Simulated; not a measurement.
# The crystal structure of GeSb₂Te₄

GeSb₂Te₄ (space group R3̄m, No. 166), a = 4.221 Å and c = 38.482 Å. The picture shows the structure after relaxing cell and atoms with LDA.

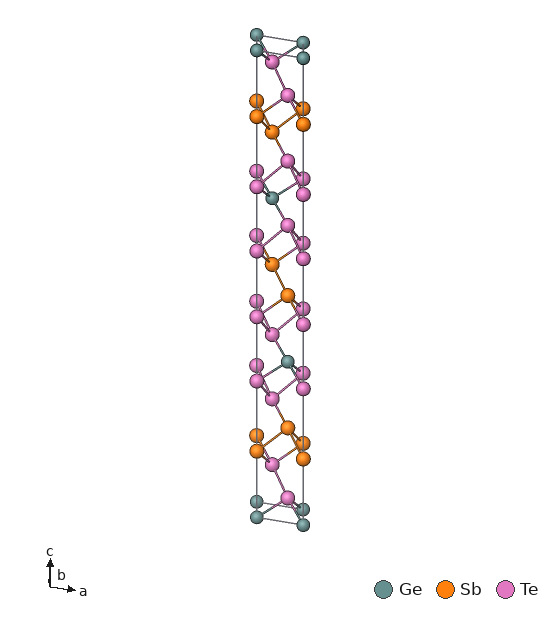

Around each Ge lie six Te, at the corners of an octahedron, 2.91 Å away. Around each Sb lie three Te and three Sb, at the corners of an octahedron, 3.00–3.10 Å away. Of the 12 Te atoms in the cell, 6 have three Sb and three Te neighbours, three at 3.00 Å and three at 3.22 Å, at the corners of a distorted octahedron. The other 6 have three Ge and three Te neighbours, three at 2.91 Å and three at 3.22 Å, at the corners of a distorted octahedron. Taken together, the bonds run through the whole crystal in three dimensions.

With 3 formula units in a cell of 593.7 Å³ the density is 6.94 g/cm³.

The run (cell relaxation, LDA, GeSb2Te4, 7 atoms, k-mesh 9×9×9, cutoff 420 eV) took 7.2 s on 1 × NVIDIA GB200 (shared by up to 2 runs) with 16 threads of Arm Neoverse V2, shared host.
